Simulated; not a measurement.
# Relaxation around an O vacancy in TiO₂

An O vacancy in TiO₂, a crystal with space group I4₁/amd: neutral, in a supercell of 71 atoms. The atoms were relaxed with r²SCAN.

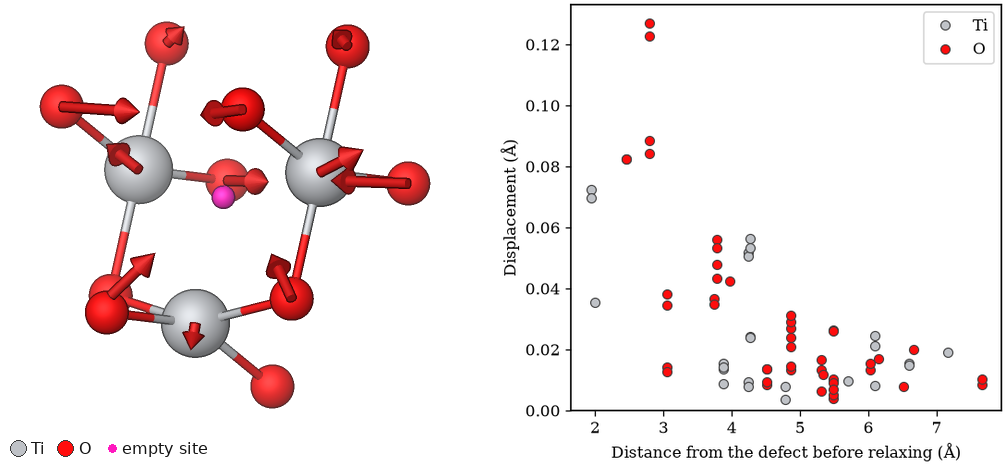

Left: the surroundings of the defect before relaxing, with arrows 12 times as long as the displacements. Right: how far each atom moves.

The nearest neighbours of the empty site are three Ti. Their distance from it grows from 1.95 to 2.01 Å on average. The largest displacement is 0.13 Å; beyond 4.2 Å, half the shortest distance between a defect and its periodic image, no atom moves by more than 0.06 Å.

Run time: 2.6 min on 4 threads of Arm Neoverse V2, shared host (relaxation of atoms, r2SCAN, Ti24O47, 71 atoms, k-mesh 1×1×1, cutoff 500 eV).
